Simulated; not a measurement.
# Energy cuts through the bands of bilayer ScClO

Two sheets of ScClO, cut from the crystal (space group P4/nmm), with relaxed atoms (a = 3.571 Å in the plane). On the left, the states along lines of the zone; on the right, cuts at fixed wave vector, each scaled to its own maximum. Computed with r²SCAN (a plane-wave cutoff of 500 eV and 8 × 8 × 1 k-points). Zero is the highest filled state on the path.

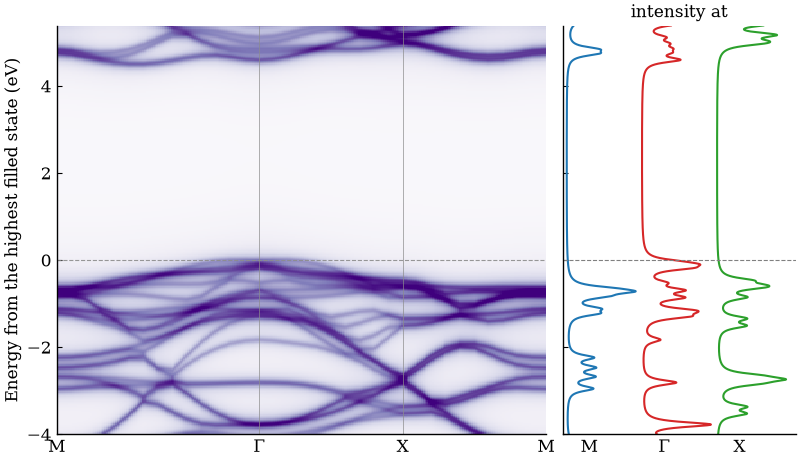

The highest filled state on the path lies between Γ and X, about 20 % of the way from Γ, the lowest empty one between M and Γ, about 36 % of the way from M: an indirect gap of 4.49 eV, with 4.63 eV for the smallest vertical step, at Γ. Read downwards, the filled peaks at M begin at −0.72, −1.13 and −1.21 eV.

For this picture levels are drawn 140 meV wide (full width at half height), and joined by number between the computed points, so a crossing can look like a narrow gap; dark means much weight. Intensities here are pure spectral weight; light polarisation and matrix elements would change them. Photoemission itself sees only the part below zero. Whether ScClO takes this crystal structure at room conditions isn't tested here. Gaps from this functional are too small as a rule. Spin–orbit coupling is left out.

The run (SCF, states at listed k-points, fields at the nuclei and DOS, r2SCAN, ScClO, 12 atoms, k-mesh 8×8×1, cutoff 500 eV) took 24 s on 4 threads of AMD EPYC 7B13 (Zen 3), shared host.
